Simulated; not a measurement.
# H4C2SeSO2 (Pc): the gap up the ladder of methods, part 3 of 3

Aim: the gap of H4C2SeSO2 (Pc) at several levels of theory on one structure, with the time that each takes.

Density functionals, hybrids and G0W0, plane waves, PAW. Known limits of the many-body steps: finite bands, screening cutoff and k mesh; no spin-orbit coupling in G0W0.

So far. Step 11 (G0W0@HSE06, 4×4×2 mesh, 1091 empty bands, screening to …): Over 17 of 18 irreducible mesh points the G0W0 gap is 6.244 eV, from k = (-0.500, -0.500, 0.000) to k = (-0.500, 0.000, 0.000). The HSE06 gap of this run on the mesh is 4.223 eV. The two states that bound the G0W0 gap lie that far apart at the start, so the correction of the gap is 6.244 − 4.223 = +2.021 eV.

In doubt: masses and optical values from hybrid runs of this build are listed as unsure (step 11), which bears on the screening that GW takes from such a start.

## (13) Gap and time by level

Each gap is the least one over the points named; times are wall times on shared hosts, not benchmarks. A G0W0 time includes the run's own self-consistent start. Runs with listed points see these and the mesh alone, so an edge that moves elsewhere is missed. Rows marked * are further runs, not shown as steps, whose inputs differ from the G0W0 step on the same start in the columns given; solver thresholds can differ too. Symmetry makes (-0.500, 0.500, 0.000) and (-0.500, -0.500, 0.000) one point.

```
      level   mesh       files, cutoff  bands summed, screening                            points  gap (eV)              valence top       conduction bottom  least direct gap (eV)     time
        LDA  6×4×4  soft_1 PAW, 420 eV                        -            mesh and listed points     2.797   (-0.500, 0.500, 0.000)  (-0.500, 0.000, 0.000)                  3.002     13 s
     PBEsol  6×4×4  soft_1 PAW, 420 eV                        -            mesh and listed points     2.905   (-0.500, 0.500, 0.000)  (-0.500, 0.000, 0.000)                  3.118     20 s
        PBE  6×4×4  soft_1 PAW, 420 eV                        -                     mesh and path     2.989   (-0.500, 0.500, 0.000)  (-0.500, 0.000, 0.000)                  3.203     12 s
    PBE+SOC  6×4×4  soft_1 PAW, 420 eV                        -            mesh and listed points     2.988   (-0.500, 0.500, 0.000)  (-0.500, 0.000, 0.000)                  3.193     20 s
     r2SCAN  6×4×4  soft_1 PAW, 500 eV                        -            mesh and listed points     3.333   (-0.500, 0.500, 0.000)  (-0.500, 0.000, 0.000)                  3.561     17 s
      HSE06  4×4×2  soft_1 PAW, 420 eV                        -            mesh and listed points     4.223   (-0.500, 0.500, 0.000)  (-0.500, 0.000, 0.000)                  4.463     76 s
       PBE0  4×4×2  soft_1 PAW, 420 eV                        -            mesh and listed points     4.978   (-0.500, 0.500, 0.000)  (-0.500, 0.000, 0.000)                  5.220     74 s
   DDH-PBE0  4×4×2  soft_1 PAW, 420 eV                        -            mesh and listed points     5.660   (-0.500, 0.500, 0.000)  (-0.500, 0.000, 0.000)                  5.911  1.8 min
  G0W0@PBE*  4×4×2  soft_1 PAW, 420 eV               225, 48 eV  17 of 18 irreducible mesh points     5.516  (-0.500, -0.500, 0.000)  (-0.500, 0.000, 0.000)                  5.804     31 s
  G0W0@PBE*  4×4×2  soft_1 PAW, 420 eV               553, 96 eV  17 of 18 irreducible mesh points     5.633  (-0.500, -0.500, 0.000)  (-0.500, 0.000, 0.000)                  5.905     69 s
   G0W0@PBE  4×4×2  soft_1 PAW, 420 eV             1137, 160 eV  17 of 18 irreducible mesh points     5.679  (-0.500, -0.500, 0.000)  (-0.500, 0.000, 0.000)                  5.954    3 min
  G0W0@PBE*  2×2×2  soft_1 PAW, 420 eV               553, 96 eV     all 8 irreducible mesh points     5.643  (-0.500, -0.500, 0.000)  (-0.500, 0.000, 0.000)                  5.915     20 s
 G0W0@HSE06  4×4×2  soft_1 PAW, 420 eV             1137, 160 eV  17 of 18 irreducible mesh points     6.244  (-0.500, -0.500, 0.000)  (-0.500, 0.000, 0.000)                  6.523  8.3 min
G0W0@r2SCAN  4×4×2  soft_1 PAW, 500 eV             1137, 160 eV  17 of 18 irreducible mesh points     5.895  (-0.500, -0.500, 0.000)  (-0.500, 0.000, 0.000)                  6.177  3.7 min
```

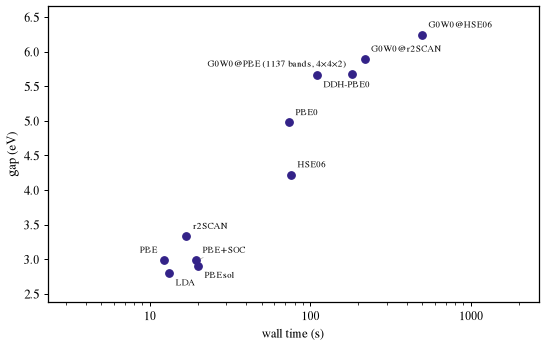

Gap against wall time for the runs shown as steps.

## (14) Summary of results

```
LDA, over mesh and listed points                                    : 2.797 eV
PBEsol, over mesh and listed points                                 : 2.905 eV
PBE, over mesh and path                                             : 2.989 eV
PBE+SOC, over mesh and listed points                                : 2.988 eV
r2SCAN, over mesh and listed points                                 : 3.333 eV
HSE06, over mesh and listed points                                  : 4.223 eV
PBE0, over mesh and listed points                                   : 4.978 eV
DDH-PBE0, over mesh and listed points                               : 5.660 eV
G0W0@PBE (1137 bands, 4×4×2), over 17 of 18 irreducible mesh points : 5.679 eV
G0W0@HSE06, over 17 of 18 irreducible mesh points                   : 6.244 eV
G0W0@r2SCAN, over 17 of 18 irreducible mesh points                  : 5.895 eV
known limits                                                        : finite bands, screening cutoff and k mesh; no spin-orbit coupling in G0W0
```

The rows run from 2.797 eV (LDA) to 6.244 eV (G0W0@HSE06). They differ in mesh, plane-wave cutoff, bands and screening cutoff of G0W0 and the points over which the gap was sought as well as in level, so only pairs that share these are like for like. PBEsol against LDA: 2.905 − 2.797 = +0.108 eV, with the same mesh, files and cutoff, and both edges at the same k points. PBE against PBEsol: 2.989 − 2.905 = +0.084 eV, with the same mesh, files and cutoff, and both edges at the same k points. PBE+SOC against PBE: 2.988 − 2.989 = −0.001 eV, with the same mesh, set of files (read in its fully relativistic form for the spin-orbit run) and cutoff, and both edges at the same k points. The spin-orbit run sees mesh and listed points alone, so its gap is an upper bound: the coupling can move an edge off these points, the more so as this crystal has no centre of inversion, and the change over the zone, its sign included where it is small, is not known. PBE0 against HSE06: 4.978 − 4.223 = +0.755 eV, with the same mesh, files and cutoff, and both edges at the same k points. DDH-PBE0 against PBE0: 5.660 − 4.978 = +0.682 eV, with the same mesh, files and cutoff, and both edges at the same k points. G0W0@HSE06 against G0W0@PBE with 1137 bands: 6.244 − 5.679 = +0.565 eV, with the same mesh, files and cutoffs, and both edges at the same k points. The dielectric-dependent hybrid took 0.334 of exact exchange, against 0.25 in PBE0. G0W0@PBE (1137 bands, 4×4×2) moves the gap of its own start on the mesh by 5.679 − 2.989 = +2.690 eV, between the same two levels. Both edges that PBE shows over mesh and path lie at k points where levels were corrected. Levels at other points were not corrected, so a lower G0W0 gap elsewhere in the zone is not ruled out. G0W0@HSE06 moves the gap of its own start on the mesh by 6.244 − 4.223 = +2.021 eV, between the same two levels. Both edges that HSE06 shows over mesh and listed points lie at k points where levels were corrected. Levels at other points were not corrected, so a lower G0W0 gap elsewhere in the zone is not ruled out. G0W0@r2SCAN moves the gap of its own start on the mesh by 5.895 − 3.333 = +2.562 eV, between the same two levels. Both edges that r2SCAN shows over mesh and listed points lie at k points where levels were corrected. Levels at other points were not corrected, so a lower G0W0 gap elsewhere in the zone is not ruled out. What spin-orbit coupling does to the G0W0 levels was not computed, so no sum with the G0W0 gap is formed. For G0W0@PBE: from 225 bands and 48 eV to 1137 bands and 160 eV the gap moves by 5.679 − 5.516 = +0.163 eV (rung by rung 5.516, 5.633, 5.679 eV); bands and screening cutoff rise together, so their parts are not told apart. A line in one over the bands through the two highest rungs gives 5.679 + (5.679 − 5.633) × 553 / (1137 − 553) = 5.723 eV, and through the pair below 5.633 + (5.633 − 5.516) × 225 / (553 − 225) = 5.713 eV. The two agree within 0.03 eV and the same two states bound the gap in each rung, so 5.723 eV is taken as an estimate of the limit on this mesh. The other G0W0 rows are shown at one basis each (1137 bands), so their distance from the limit is not known here. With the 2×2×2 mesh in place of the 4×4×2 mesh and all else as in the G0W0@PBE row with 553 bands, the gap differs by 5.643 − 5.633 = +0.010 eV, and that of the start by 2.986 − 2.989 = −0.003 eV. The G0W0 runs are scalar-relativistic. G0W0@PBE runs of this series with other atomic data on the same mesh, not shown as steps, give 5.692 eV (hard PAW, 930 eV, 1663 bands, screening to 208 eV); where bands and cutoffs differ too, the part of the files is not isolated.

Measured cost of this study's runs, whether or not they are used above (H4C2SeSO2, 20 atoms), all on 1 × NVIDIA H100 80GB HBM3 (shared by up to 6 runs) with 2 threads of AMD EPYC 7R13 (Zen 3), shared host:

| run | level | k-mesh | cutoff | empty bands | screening cutoff | frequencies | runs | wall time |
| --- | --- | --- | --- | --- | --- | --- | --- | --- |
| SCF and bands | PBE | 6×4×4 | 420 eV | – | – | – | 1 | 12 s |
| G0W0 | PBE | 2×2×2 to 4×4×2 | 420 eV to 930 eV | 179 to 1617 | 48 eV to 208 eV | contour deformation | 5 | 20 s to 8.5 min each |
| SCF and bands | HSE06 | 4×4×2 | 420 eV | – | – | – | 1 | 76 s |
| SCF and bands | r2SCAN | 6×4×4 | 500 eV | – | – | – | 1 | 17 s |
| SCF and bands | PBE, spin-orbit | 6×4×4 | 420 eV | – | – | – | 1 | 20 s |
| G0W0 | HSE06 | 4×4×2 | 420 eV | 1091 | 160 eV | contour deformation | 1 | 8.3 min |
| SCF and bands | PBE0 | 4×4×2 | 420 eV | – | – | – | 1 | 74 s |
| SCF and bands | LDA | 6×4×4 | 420 eV | – | – | – | 1 | 13 s |
| SCF and bands | PBEsol | 6×4×4 | 420 eV | – | – | – | 1 | 20 s |
| G0W0 | r2SCAN | 4×4×2 | 500 eV | 1091 | 160 eV | contour deformation | 1 | 3.7 min |
| SCF and bands | dielectric-dependent PBE0 | 4×4×2 | 420 eV | – | – | – | 1 | 1.8 min |

[Paths, hosts, dates, memory and timing lines, banners, echoed tables and standing remarks are left out of the program output.]

[Logs are printed without paths, hosts, clocks, repeated set-up lines and the standing remarks that a program may print on its own settings, such as how far it seeks lower states.]

[Runs of the session that timed out or met a known fault of the program may be left out.]

[Cells called generated may have been cut or substituted from an entry of the Crystallography Open Database or the Materials Project.]

[Hosts, paths, dates, database ids (printed as entryN), source tags and the programs' standing remarks are cut or masked in the printed files.]

[Where an RPA ε∞ is given, it is that of the G0W0 mesh and is not shown converged in it. Names of k-points follow the symmetry that the program found, which can be lower than the space group named. Band edges on a path are those of the sampled points; other points can move an edge, and change direct to indirect where valleys lie close.]

[Hybrid gaps are those of their k-mesh and are not shown converged in it.]
